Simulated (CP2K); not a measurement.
**C3H3NO (oxazole) at PBE/DZVP-MOLOPT-SR-GTH (core potential)**

What is the vertical ionisation energy of C3H3NO (oxazole) at PBE/DZVP-MOLOPT-SR-GTH (core potential)? 

The calculation is run with CP2K 2026.2.

**Measured values to compare with.**

NIST CCCBDB quotes, for the gas: dipole moment 1.5 D.

The runs below are set against these values where they give the same quantity.

### 1 Starting point

The species is C3H3NO (8 atoms), meant as a singlet with charge 0. As SMILES, `c1cocn1`. The shape is that of a PBE0-D4/def2-TZVP optimisation.

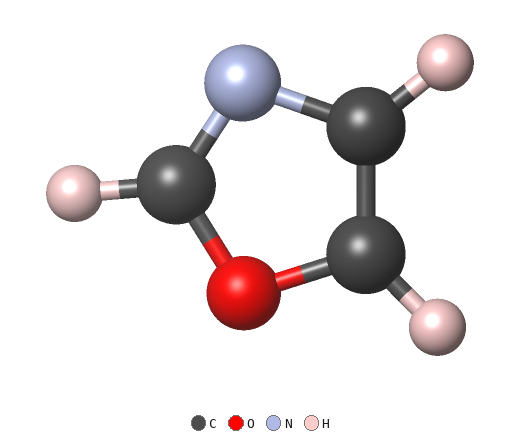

The structure, seen from a chosen angle (carbon dark grey, oxygen red, nitrogen light blue, hydrogen pink).

### 2 A single-point energy at PBE/DZVP-MOLOPT-SR-GTH (core potential)

qs.inp

```
&FORCE_EVAL
  METHOD Quickstep
  &DFT
    BASIS_SET_FILE_NAME BASIS_MOLOPT
    POTENTIAL_FILE_NAME GTH_POTENTIALS
    CHARGE 0
    MULTIPLICITY 1
    &QS
      METHOD GPW
      EPS_DEFAULT 1.0E-10
    &END
    &MGRID
      CUTOFF 400
      REL_CUTOFF 50
      NGRIDS 4
    &END
    &POISSON
      PERIODIC NONE
      POISSON_SOLVER MULTIPOLE
    &END
    &SCF
      SCF_GUESS ATOMIC
      EPS_SCF 1.0E-06
      MAX_SCF 30
      &OT ON
        MINIMIZER CG
        PRECONDITIONER FULL_SINGLE_INVERSE
      &END
      &OUTER_SCF
        EPS_SCF 1.0E-06
        MAX_SCF 5
      &END
    &END
    &XC
      &XC_FUNCTIONAL PBE
      &END
    &END
    &PRINT
      &MOMENTS
        PERIODIC F
        REFERENCE COM
        MAX_MOMENT 1
      &END
      &MO_CUBES
        NLUMO 1
        NHOMO -1
        WRITE_CUBE F
      &END
      &HIRSHFELD OFF
      &END
    &END
  &END
  &SUBSYS
    &CELL
      ABC [angstrom] 10.4 10.7 8.5
      PERIODIC NONE
    &END
    &COORD
      UNIT bohr
      C     -0.1169740     1.7566894     0.7475757
      C      1.8961512     0.3709532     0.0266451
      O      1.0272551    -1.8727186    -0.8685181
      C     -1.4970410    -1.7092573    -0.6334362
      N     -2.2943165     0.3834254     0.3076474
      H     -0.1630834     3.6299749     1.5461739
      H      3.9100323     0.6523335     0.0137950
      H     -2.5874130    -3.3194929    -1.2455185
    &END
    &TOPOLOGY
      &CENTER_COORDINATES
      &END
    &END
    &KIND C
      BASIS_SET DZVP-MOLOPT-SR-GTH-q4
      POTENTIAL GTH-PBE-q4
    &END
    &KIND O
      BASIS_SET DZVP-MOLOPT-SR-GTH-q6
      POTENTIAL GTH-PBE-q6
    &END
    &KIND N
      BASIS_SET DZVP-MOLOPT-SR-GTH-q5
      POTENTIAL GTH-PBE-q5
    &END
    &KIND H
      BASIS_SET DZVP-MOLOPT-SR-GTH-q1
      POTENTIAL GTH-PBE-q1
    &END
  &END
&END

&GLOBAL
  PROJECT qs
  RUN_TYPE ENERGY
  PRINT_LEVEL MEDIUM
&END
```

Launch:

```console
OMP_NUM_THREADS=1 cp2k.psmp -i qs.inp -o qs.out
```

What it wrote (excerpt; [...] marks lines left out):

```text
CP2K| version string:                                       CP2K version 2026.2
[...]
 GLOBAL| Method name                                                        CP2K
[...]
 GLOBAL| Run type                                                         ENERGY
[...]
 DFT| Spin restricted Kohn-Sham (RKS) calculation                            RKS
 DFT| Multiplicity                                                             1
[...]
 DFT| Charge                                                                   0
[...]
 FUNCTIONAL| PBE:
 QS| Method:                                                                 GPW
[...]
 QS| Density cutoff [a.u.]:                                                200.0
[...]
 QS| Relative density cutoff [a.u.]:                                        25.0
[...]
                             - Atoms:                                          8
[...]
                             - Spherical basis functions:                     80
[...]
 Number of electrons:                                                         26
[...]
     1 OT CG       0.80E-01    1.0     0.18435203       -41.6985980942 -4.17E+01
[...]
     3 OT CG       0.12E+00    1.0     0.00000061       -44.7786398446 -1.32E-10
  *** SCF run converged in     3 steps ***
[...]
  Overlap energy of the core charge distribution:               0.00000230808297
  Self energy of the core charge distribution:               -110.61327157564807
  Core Hamiltonian energy:                                     33.31539762044007
  Hartree energy:                                              44.85161591048549
  Exchange-correlation energy:                                -12.33238410799240
  Total energy:                                               -44.77863984463194
[...]
                     Mulliken Population Analysis
 #  Atom  Element  Kind  Atomic population                           Net charge
       1     C        1          4.031217                             -0.031217
       2     C        1          3.970346                              0.029654
       3     O        2          6.073349                             -0.073349
       4     C        1          3.864000                              0.136000
       5     N        3          5.251339                             -0.251339
       6     H        4          0.939980                              0.060020
       7     H        4          0.936986                              0.063014
       8     H        4          0.932784                              0.067216
 # Total charge                             26.000000                  0.000000
[...]
  Dipole moment [Debye]
    X=  0.1581516E+01 Y= -0.2016742E+00 Z= -0.1923380E+00  Total=      1.6058827
[...]
 HOMO - LUMO gap [eV] :    5.194189
 ENERGY| Total FORCE_EVAL ( QS ) energy [hartree]            -44.778639844631940
[...]
```

Wall time 56 s (1 thread of Arm Neoverse V2, shared host); peak memory 0.75 GiB.

### 3 The doublet cation

gas.inp

```
&FORCE_EVAL
 METHOD Quickstep
 &DFT
  BASIS_SET_FILE_NAME BASIS_MOLOPT
  POTENTIAL_FILE_NAME GTH_POTENTIALS
  CHARGE 1
  MULTIPLICITY 2
  UKS T
  &QS
   METHOD GPW
   EPS_DEFAULT 1.0E-10
  &END
  # real-space grids
  &MGRID
   CUTOFF 400
   REL_CUTOFF 50
   NGRIDS 4
  &END
  # cluster boundary conditions
  &POISSON
   PERIODIC NONE
   POISSON_SOLVER MULTIPOLE
  &END
  &SCF
   SCF_GUESS ATOMIC
   EPS_SCF 1.0E-06
   MAX_SCF 50
   &OT
    MINIMIZER DIIS
    PRECONDITIONER FULL_SINGLE_INVERSE
   &END
   &OUTER_SCF
    EPS_SCF 1.0E-06
    MAX_SCF 5
   &END
  &END
  &XC
   &XC_FUNCTIONAL PBE
   &END
  &END
  # extra output
  &PRINT
   &MOMENTS
    PERIODIC F
    REFERENCE COM
    MAX_MOMENT 1
   &END
   &MO_CUBES
    NLUMO 3
    NHOMO -1
    WRITE_CUBE F
   &END
   &HIRSHFELD OFF
   &END
  &END
 &END
 &SUBSYS
  &CELL
   ABC 10.4 10.7 8.5
   PERIODIC NONE
  &END
  &COORD
   C      4.788150     6.197450     4.566050
   C      5.853450     5.464150     4.184550
   O      5.393650     4.276850     3.710850
   C      4.057850     4.363350     3.835250
   N      3.635950     5.470750     4.333250
   H      4.763750     7.188750     4.988650
   H      6.919150     5.613050     4.177750
   H      3.480850     3.511250     3.511350
  &END
  &KIND C
   BASIS_SET DZVP-MOLOPT-SR-GTH-q4
   POTENTIAL GTH-PBE-q4
  &END
  &KIND O
   BASIS_SET DZVP-MOLOPT-SR-GTH-q6
   POTENTIAL GTH-PBE-q6
  &END
  &KIND N
   BASIS_SET DZVP-MOLOPT-SR-GTH-q5
   POTENTIAL GTH-PBE-q5
  &END
  &KIND H
   BASIS_SET DZVP-MOLOPT-SR-GTH-q1
   POTENTIAL GTH-PBE-q1
  &END
 &END
&END

&GLOBAL
 PROJECT gas
 RUN_TYPE ENERGY
 PRINT_LEVEL MEDIUM
&END
```

Launch:

```console
OMP_NUM_THREADS=1 cp2k.psmp gas.inp > gas.out
```

What it wrote (excerpt; [...] marks lines left out):

```text
CP2K| version string:                                       CP2K version 2026.2
[...]
 GLOBAL| Method name                                                        CP2K
[...]
 GLOBAL| Run type                                                         ENERGY
[...]
 DFT| Spin unrestricted (spin-polarized) Kohn-Sham calculation               UKS
 DFT| Multiplicity                                                             2
[...]
 DFT| Charge                                                                   1
[...]
 FUNCTIONAL| PBE:
 QS| Method:                                                                 GPW
[...]
 QS| Density cutoff [a.u.]:                                                200.0
[...]
 QS| Relative density cutoff [a.u.]:                                        25.0
[...]
                             - Atoms:                                          8
[...]
                             - Spherical basis functions:                     80
[...]
 Number of electrons:                                                         13
[...]
     1 OT DIIS     0.80E-01    1.6     0.10770495       -41.3027999257 -4.13E+01
[...]
     8 OT DIIS     0.80E-01    1.7     0.00000088       -44.4210166269 -1.80E-09
  *** SCF run converged in     8 steps ***
[...]
  Overlap energy of the core charge distribution:               0.00000230808242
  Self energy of the core charge distribution:               -110.61327157564807
  Core Hamiltonian energy:                                     32.97478593298636
  Hartree energy:                                              45.21983640543905
  Exchange-correlation energy:                                -12.00236969780319
  Total energy:                                               -44.42101662694343
[...]
  Dipole moment [Debye]
    X=  0.2034695E+01 Y=  0.7366775E+00 Z=  0.1766915E+00  Total=      2.1711510
[...]
 HOMO - LUMO gap [eV] :    0.614911
 ENERGY| Total FORCE_EVAL ( QS ) energy [hartree]            -44.421016626943434
[...]
```

Wall time 1.7 min (1 thread of Arm Neoverse V2, shared host); peak memory 0.96 GiB.

### 4 Summary of results

At PBE/DZVP-MOLOPT-SR-GTH (core potential):

| quantity | value |
| --- | --- |
| singlet C3H3NO: total energy | -44.77864 Eh |
| singlet C3H3NO: dipole moment | 1.61 D |
| singlet C3H3NO: HOMO energy | -6.27 eV |
| singlet C3H3NO: LUMO energy | -1.08 eV |
| singlet C3H3NO: HOMO–LUMO gap | 5.19 eV |
| doublet cation: total energy | -44.42102 Eh |
| doublet cation: HOMO energy (highest over α and β) | -13.76 eV |
| doublet cation: LUMO energy (lowest over α and β) | -13.14 eV |
| doublet cation: ⟨S²⟩ | 0.759 |
| vertical ionisation energy (to the doublet cation) | 9.731 eV |

In words: Removing an electron at fixed nuclei costs 9.73 eV (224 kcal/mol). −ε(HOMO) before ionisation, 6.27 eV, is 3.46 eV below this ionisation energy. At PBE/DZVP-MOLOPT-SR-GTH: Experiment gives 1.50 D for the dipole moment (NIST CCCBDB), so the computed value is 0.11 D (7 %) too high.
